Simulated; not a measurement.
# ZrZnF6: a jump into a vacancy on the F sites, part 2 of 4

The task, for ZrZnF6: find the energy that an atom of F needs to jump into a neighbouring vacancy.

DFT PBE, scalar-relativistic, plane waves, PAW. Earlier steps stand in the parts before.

## 6. The atom set half-way, relaxed in that symmetry

File input.yaml:

```yaml
crystal:
  lattice:
    - [0.0, -4.075466627, 4.075466627]
    - [0.0, 4.075466627, 4.075466627]
    - [-8.1509332541, 0.0, 0.0]
  atoms:
    - { symbol: Zr, position: [0.5, 0.5, 0.5] }
    - { symbol: Zr, position: [0.0, 0.0, 0.0] }
    - { symbol: Zn, position: [0.0, 0.0, 0.5] }
    - { symbol: Zn, position: [0.5, 0.5, 0.0] }
    - { symbol: F, position: [0.5, 0.5, 0.2517217967] }
    - { symbol: F, position: [0.0, 0.0, 0.2482782033] }
    - { symbol: F, position: [0.5, 0.5, 0.7482782033] }
    - { symbol: F, position: [0.2517217967, 0.7482782033, 0.5] }
    - { symbol: F, position: [0.7517217967, 0.2482782033, 0.0] }
    - { symbol: F, position: [0.7482782033, 0.2517217967, 0.5] }
    - { symbol: F, position: [0.1241391016, 0.8758608984, -0.1241391016] }
    - { symbol: F, position: [0.7482782033, 0.7482782033, 0.5] }
    - { symbol: F, position: [0.2482782033, 0.2482782033, 1.0] }
    - { symbol: F, position: [0.2517217967, 0.2517217967, 0.5] }
    - { symbol: F, position: [0.7517217967, 0.7517217967, 0.0] }
total_charge: 1
basis:
  ecutwfc: 420
kpoints:
  mp_grid: { grid: [4, 4, 2] }
hamiltonian:
  xc: pbe
scf:
  occupations: { method: gaussian, width: 0.05 }
output:
  forces: true
  stress: true
  eigenvalues: true
  write_density: true
  write_potential: true
  elf: true
  volumetric_format: npy
relax:
  adjacent_minimum: "off"
  f_tol: 0.02
  max_steps: 60
  escape_saddle: false
```

Run with:

```sh
$ dft run input.yaml --threads 4 --pin off --max-ram 9216MiB --backend cpu --events-out ev --progress --plain --runs-dir out
```

What it wrote, shortened:

```text
Warning: output.stress: scf.convergence.dr2_threshold = 1e-7 eV (the SCF's general default) is looser than the 1.5e-9 eV advised for a printed stress (1e-10 eV for each atom of the cell: 15). What an SCF threshold leaves in a stress goes as its square root, and in the free energy as the [...]
Warning: RAYON_NUM_THREADS=4 ignored (pool sized by the plan → 4); use --threads N
[...]
Pseudopotentials: kind: paw
Pseudopotential: Zr, paw, valence charge 12, recommended cutoff 420 eV (normal), Zr.paw
Pseudopotential: Zn, paw, valence charge 12, recommended cutoff 420 eV (normal), Zn.paw
[...]
    - { symbol: F, position: [0.26908525323525023, 0.7309147467647497, 0.49791752061933375] }
    - { symbol: F, position: [0.7329717559573709, 0.26702824404262904, -0.028428128651202096] }
    - { symbol: F, position: [0.7702848192163495, 0.22971518078365039, 0.5147092479063842] }
    - { symbol: F, position: [0.10416935608591738, 0.8958306439140825, -0.18271745872579334] }
    - { symbol: F, position: [0.7708989409916966, 0.731164176562721, 0.5115201868397106] }
    - { symbol: F, position: [0.2056035709958628, 0.29662665006233346, 1.0144161670458838] }
    - { symbol: F, position: [0.26883582343727863, 0.22910105900830305, 0.5115201868397106] }
    - { symbol: F, position: [0.7033733499376664, 0.7943964290041372, 0.014416167045883888] }
```

It took 93 s on 4 threads of Arm Neoverse V1, shared host; peak memory 0.89 GiB.

The steps of the relaxation:

```
step  E - E(step 1) (eV/cell)  largest force component (eV/Å)
   1                   0.0000                         28.8279
   2                  -6.0080                          6.4930
   3                  -6.7734                          1.8516
   4                  -6.9309                          0.2789
   5                  -6.9431                          0.1692
   6                  -6.9484                          0.0746
   7                  -6.9548                          0.0278
   8                  -6.9563                          0.0746
   9                  -6.9567                          0.0359
  10                  -6.9571                          0.0058
```

Step 1 is the start.

Axes a, b and c in the maps are those of this run's conventional cell (a, b, c = 8.151, 8.151, 8.151 Å).

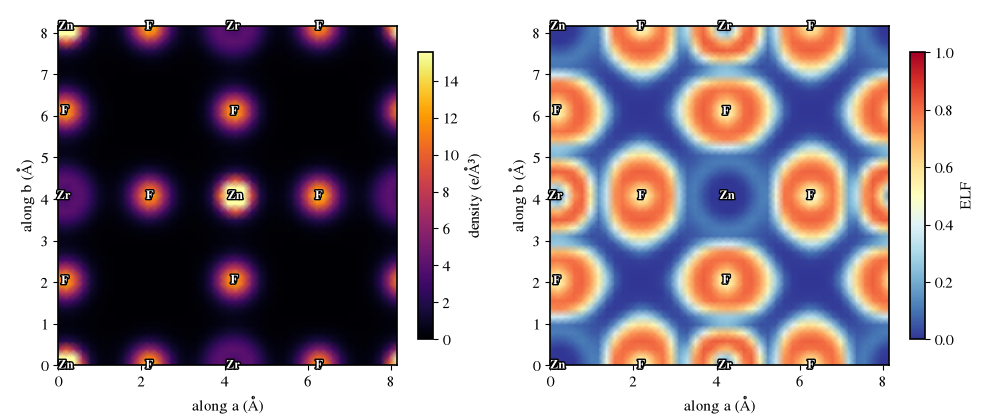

Density (left) and ELF (right) in a lattice plane of the grid's cell (edges 8.15 and 8.15 Å, at 0.498 of the third edge), which holds Zr and Zn and F. Only atoms in the plane are labelled; the density scale stops at 15.53 e/Å³. Both are smooth fields of the valence electrons: close to the nuclei they are not physical.

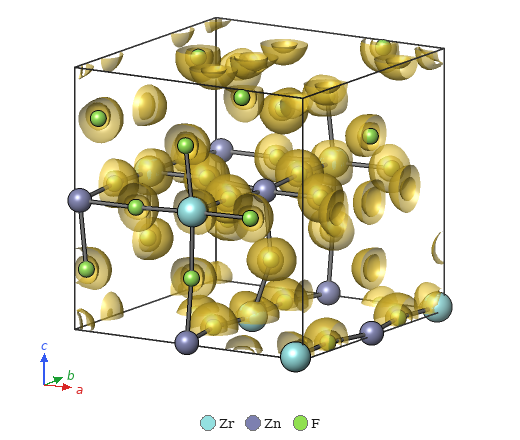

Surface of ELF = 0.77, drawn in one cell.

Maxima of ELF outside the ion cores: 0.83 beside F, off the lines to its neighbours, 0.6 Å from F; 0.83 in the shell around F, 0.5 Å from F.

(Part 2 of 4 ends here.)
